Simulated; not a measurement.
# CaSn (Cmcm): Migdal–Eliashberg transition temperature, part 2 of 2

Wanted: λ, ω_log and Tc of CaSn (Cmcm). The cell shown first is a relaxed one, from steps not shown here.

DFT PBEsol, scalar-relativistic, plane waves, PAW; PAW set soft_1.

So far, coupling constant λ: step 2 (coupling and resistivity: q 2×2×2, k 6×6×6, scattering …) 0.373; step 3 (k-mesh 9×9×9, q mesh 3×3×3) 0.366.

## Step 4: Resistivity: q 3×3×3, k 12×12×12, scattering 16×16×16

The next rung changes the k mesh of the density and its response; the scattering mesh, which samples the Fermi surface.

The input, input.yaml:

```yaml
crystal:
  lattice:
    - [2.3634836024, -5.721106593, 0.0]
    - [2.3634836024, 5.721106593, 0.0]
    - [0.0, 0.0, 4.3397753941]
  atoms:
    - { symbol: Ca, position: [0.1344440739, 0.8655559261, 0.25] }
    - { symbol: Ca, position: [0.8655559261, 0.1344440739, 0.75] }
    - { symbol: Sn, position: [0.4150819752, 0.5849180248, 0.25] }
    - { symbol: Sn, position: [0.5849180248, 0.4150819752, 0.75] }
kpoints:
  mp_grid: { grid: [12, 12, 12] }
hamiltonian:
  xc: pbesol
  pseudopotentials: { kind: paw, paw: { folder: soft_1 }, xc_functional: pbe }
scf:
  occupations: { method: methfessel_paxton, width: 0.2 }
output:
  eigenvalues: true
phonons:
  method: dfpt
  qmesh: [3, 3, 3]
  temperatures: { t_max: 1000, t_step: 50 }
  qpath:
    path:
      - [[0.0, 0.0, 0.0], [-0.5, 0.5, 0.0]]
      - [[0.0, 0.0, 0.0], [0.0, 0.0, 0.5]]
    npoints: 6
  electrical_resistivity:
    mesh: [16, 16, 16]
    temperatures: [20.0, 50.0, 80.0, 100.0, 150.0, 200.0, 273.0, 300.0, 400.0, 500.0, 600.0, 800.0]
  superconductivity: { mesh: [16, 16, 16] }
```

The run is started by

```sh
$ dft run input.yaml --threads 16 --pin off --max-ram 92160MiB --backend cuda --events-out ev --progress --plain --runs-dir out --max-vram 78GiB
```

Numbers of over 12 decimals in the logs are rounded to 6 here.

Log:

```text
[...]
Crystal: 4 atoms, lattice volume = 117.363 Å³
Basis set: ecut = 420 eV, 2283 PW (Γ), exchange–correlation on 90×90×60 points (8 copies of the dense FFT grid, shifted against one another)
Bands: 29, of which v1, the nominal top of the filled ones, is band 24 counted from 1 (23 counted from 0)
Symmetry: 8 space group operations
k-points: 301 of 1728
[...]
SCF iter   1: F=—  HF=-15491.654412 eV  |F-HF|=—  |Δ(HF+E_count)|=         —  Δρ=4.37e-2  dr2=4.93e0  ethr=3.10e-3  ⟨swp⟩=10.1  Hψ=49117  notcnv=0
[...]
SCF iter   2: F=—  HF=-15490.331116 eV  |F-HF|=—  |Δ(HF+E_count)|=    1.32e0  S|Δr|=    0.00e0  Δρ=2.10e-2  dr2=1.21e0  ethr=3.10e-3  ⟨swp⟩=3.8  Hψ=19289  notcnv=0
[...]
SCF iter  13: F=-15489.948542 eV  HF=-15489.948542 eV  |F-HF|=1.82e-12  |Δ(HF+E_count)|=  5.46e-12  S|Δr|=    0.00e0  Δρ=2.96e-8  dr2=9.73e-13  ethr=1.00e-12  ⟨swp⟩=10.3  Hψ=59891  notcnv=0
SCF 1 converged in 13 iterations: F = -15489.948542 eV  dr2 = 9.73e-13
[...]
SCF iter   2: F=—  HF=-15489.948542 eV  |F-HF|=—  |Δ(HF+E_count)|=   1.14e-4  S|Δr|=    0.00e0  Δρ=1.10e-7  dr2=1.10e-11  ethr=1.00e-12  ⟨swp⟩=4.1  Hψ=24943  notcnv=0
[...]
SCF 2 converged in 3 iterations: F = -15489.948542 eV  dr2 = 5.08e-12
[...]
SCF 3 converged in 13 iterations: F = -15489.948542 eV  dr2 = 9.73e-13
[...]
SCF converged after 13 iterations
[...]
vibrations of 27 cells: unjudged by the run; compare a larger repeat
[...]
--- Superconductivity: potentials and phonons of a 3×3×3 supercell ---
           mesh         λ    ħω_log (meV)  μ* declared at (meV)
       16×16×16    0.3933          11.223               13.941
          8×8×8    0.3520          11.356               14.008
          4×4×4    3.5024          20.665               21.542
  λ by the species' shares of the modes' patterns: Ca 0.1454, Sn 0.2479
[...]
0.08      0.782         0.796         0.706         0.706         0.751         0.748          0.747
      0.10      0.496         0.503         0.433         0.432         0.470         0.468          0.468
      0.12      0.286         0.290         0.243         0.241         0.272         0.269          0.270
      0.13      0.208         0.211         0.175         0.172         0.200         0.197          0.198
      0.14      0.146         0.148         0.122         0.119         0.143         0.139          0.141
      0.16      0.063         0.063    none_found    none_found    none_found    none_found     none_found
      0.20      0.005         0.005    none_found    none_found    none_found    none_found     none_found
  none_found: no transition down to 0.1 K
[...]
vibrations of 27 cells: unjudged by the run; compare a larger repeat
[...]
```

Run time: 2.3 min. Hardware: 1 × NVIDIA GB200 with 16 threads of Arm Neoverse V2, shared host; peak memory 6.8 GiB; 17 min of CPU time.

Numbers from this step:

| Property | Result |
| --- | --- |
| zero-point energy | 0.09141 eV/cell |
| highest frequency, solved or plainly interpolated | 184.8 cm⁻¹ |
| resistivity at 300 K | 44.8 μΩ cm, mean of the axes |
| coupling constant λ | 0.3933 |
| density of states at the Fermi level | 1.201 states/eV a spin and cell |
| log mean phonon energy ħω_log | 11.22 meV |
| transport coupling constant λ_tr | 0.3854, 0.387, 0.3846 (xx, yy, zz) |
| Drude plasma energy | 3.176, 2.514, 3.511 eV (xx, yy, zz) |
| resistivity times mean free path | 26.82, 35.54, 18.6 × 10⁻¹⁶ Ω m² (xx, yy, zz) |
| second-moment phonon energy ħω₂ | 13.94 meV |

An empty cell: under 1 mK by a formula, or no transition down to the floor of the Eliashberg search. Transition temperatures:

```csv
μ*,McMillan Tc (K),Allen–Dynes Tc (K),isotropic Fermi-surface Tc (K),isotropic full bandwidth Tc (K),anisotropic Fermi-surface Tc (K),anisotropic full bandwidth Tc (K),anisotropic narrow window Tc (K)
0.08,0.782,0.796,0.706,0.706,0.751,0.748,0.747
0.1,0.496,0.503,0.433,0.432,0.47,0.468,0.468
0.12,0.286,0.29,0.243,0.241,0.272,0.269,0.27
0.13,0.208,0.211,0.175,0.172,0.2,0.197,0.198
0.14,0.146,0.148,0.122,0.119,0.143,0.139,0.141
0.16,0.0625,0.0633,-,-,-,-,-
0.2,0.00479,0.00484,-,-,-,-,-
```

The Eliashberg function α²F has structure finer than the step of the table below, so its rows give means over 1 meV, whole bins alone (the curve runs from 0.089 to 22.8 meV). Peaks (meV: height): α²F 7.8: 0.259, 9.4: 0.205, 15.8: 0.221, 17.2: 0.228, 20.6: 0.395, 21.9: 0.467; α²F tr 7.8: 0.255, 9.6: 0.229, 15.8: 0.247, 17.2: 0.266, 20.6: 0.384, 21.9: 0.451.

Table of Eliashberg function α²F by phonon energy; means over each step:

```csv
phonon energy (meV),α²F,α²F tr
1,1.7e-4,2.5e-5
2,0.00140,4.9e-4
3,0.00454,0.00234
4,0.0135,0.00819
5,0.0293,0.0203
6,0.0565,0.0476
7,0.179,0.150
8,0.212,0.221
9,0.157,0.163
10,0.148,0.172
11,0.0324,0.0345
12,0,0
13,3.5e-5,3.5e-5
14,0.0553,0.0532
15,0.125,0.136
16,0.146,0.167
17,0.146,0.166
18,0.199,0.203
19,0.144,0.145
20,0.240,0.226
21,0.298,0.298
22,0.294,0.278
```

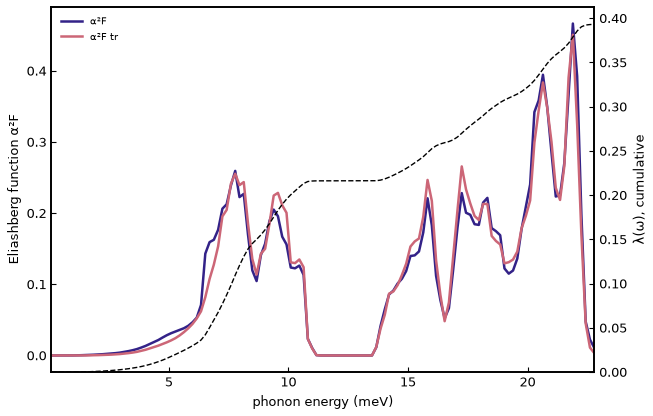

Eliashberg function α²F, plotted against phonon energy. The dashed line is the running λ.

The Eliashberg function α²F has structure finer than the step of the table below, so its rows give means over 2 meV, whole bins alone (the curve runs from 0.089 to 22.8 meV). Peaks (meV: height): α²F 7.8: 0.259, 9.4: 0.205, 15.8: 0.221, 17.2: 0.228, 20.6: 0.395, 21.9: 0.467; Ca 15.8: 0.0925, 17.2: 0.181, 20.6: 0.332, 21.9: 0.325; Sn 7.8: 0.234, 9.4: 0.188, 15.8: 0.128, 18.3: 0.0693, 21.9: 0.141.

Table of Eliashberg function α²F by phonon energy; means over each step:

```csv
phonon energy (meV),α²F,Ca,Sn
2,0.00160,3.7e-4,0.00123
4,0.0146,0.00297,0.0116
6,0.0758,0.0113,0.0645
8,0.188,0.0196,0.168
10,0.136,0.00889,0.128
12,5.0e-4,2.1e-5,4.8e-4
14,0.0552,0.0227,0.0325
16,0.131,0.0623,0.0690
18,0.191,0.140,0.0502
20,0.239,0.203,0.0354
```

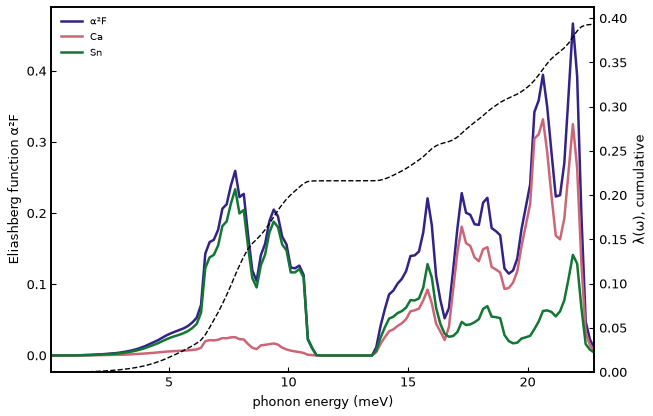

Eliashberg function α²F, plotted against phonon energy. The dashed line is the running λ.

Anisotropic full-bandwidth solution, weighted at the Fermi level. Gaps:

```csv
mu*,T (K),mean gap (meV),5 % (meV),95 % (meV),mean Z
0.1,0.117,0.0693,0.0539,0.0833,1.38
0.1,0.234,0.0661,0.0514,0.0794,1.38
0.1,0.351,0.0533,0.0415,0.0641,1.38
0.1,0.421,0.0361,0.0281,0.0433,1.38
0.13,0.0491,0.0288,0.0212,0.0357,1.38
0.13,0.0983,0.0274,0.0202,0.034,1.38
0.13,0.147,0.0221,0.0162,0.0274,1.38
0.13,0.177,0.0149,0.011,0.0185,1.38
```

Table of dTc/da2F by phonon energy:

```csv
phonon energy (meV),dTc/da2F (K/meV)
2,2.46
4,1.54
6,1.12
8,0.879
10,0.721
12,0.607
14,0.523
16,0.457
18,0.405
20,0.363
22,0.327
```

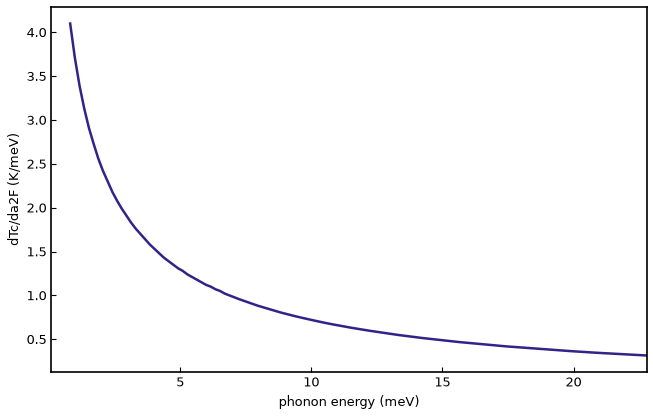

dTc/da2F against phonon energy.

The share of the Fermi-level states by lambda of a state:

```csv
lambda of a state,share of the Fermi-level states
0.2920,0.0083
0.3020,0.0116
0.3120,0.022
0.3220,0.0281
0.3330,0.0283
0.3430,0.0389
0.3530,0.053
0.3630,0.062
0.3740,0.127
0.3840,0.0327
0.3940,0.104
0.4040,0.150
0.4150,0.134
0.4250,0.0664
0.4350,0.0423
0.4450,0.0258
0.4550,0.012
0.4660,0.018
0.4760,0.0021
0.4860,0.0033
0.4960,0.0043
0.5070,0.0139
0.5170,0.0109
0.5270,7.0e-4
```

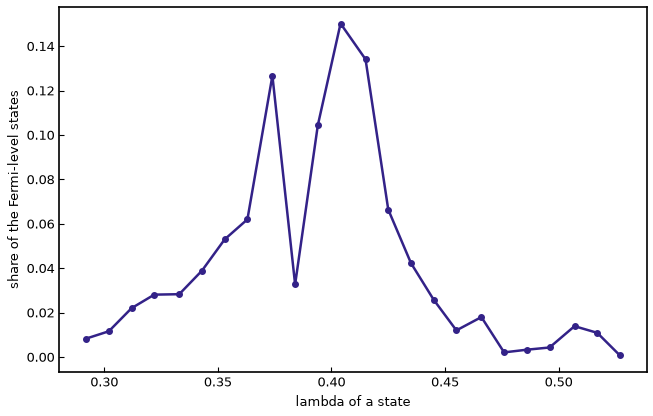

Share of the Fermi-level states against lambda of a state.

## Step 5: Summary of results

* meshes: q 3×3×3, k 12×12×12, scattering 16×16×16
* coupling constant λ: 0.393
* log mean phonon energy ħω_log: 11.2 meV
* Allen–Dynes Tc at μ* = 0.1: 0.503 K
* Allen–Dynes Tc at μ* = 0.13: 0.211 K
* anisotropic Eliashberg Tc at μ* = 0.1: 0.468 K
* anisotropic Eliashberg Tc at μ* = 0.13: 0.197 K

What this shows: In the last run (PBEsol, q 3×3×3, k 12×12×12, scattering 16×16×16), with λ = 0.39 and ħω_log = 11.2 meV, Tc at μ* = 0.13 is 0.21 K by McMillan's formula, 0.21 K by Allen and Dynes's and 0.20 K by the anisotropic Eliashberg equations. Measured: transition temperature: 4.1 K (Tc from resistance and magnetisation; extrinsic origin from surface Sn not ruled out; four-probe resistance and magnetisation; melt-grown single crystal, air-sensitive; “Evidence of topological edge states in a superconducting nonsymmorphic nodal-line semimetal”, 2021, arxiv:2105.03285). At μ* = 0.13 the calculation gives 0.20 K, far below it; λ may be underestimated on these meshes, μ* may be smaller, or the pairing may not be by phonons alone. Raising μ* from 0.10 to 0.16 lowers the Allen–Dynes value from 0.50 to 0.063 K. The mean gap at a quarter of Tc gives 2Δ/k_B Tc = 3.39, against 3.53 in weak-coupling theory. The gap spreads from 0.021 to 0.036 meV over nine tenths of the Fermi surface. By the run's own test λ is not converged in the fine mesh: it moves by 10 % between the two finest. The run's transport test calls it not converged in the mesh; ρ(300 K) moves by 2 % in the component that moves most. Over the runs, λ takes the values 0.373, 0.366 and 0.393, in the order shown. μ* is a typed number, phonons are harmonic, and spin fluctuations are left out; at μ* = 0.13 McMillan's formula turns 1 % in λ into about 8.0 % in Tc.

[Logs are printed without paths, hosts, clocks, repeated set-up lines and the standing remarks that a program may print on its own settings, such as how far it seeks lower states.]

[Hosts, paths, dates, database ids (printed as entryN), source tags and the programs' standing remarks are cut or masked in the printed files.]
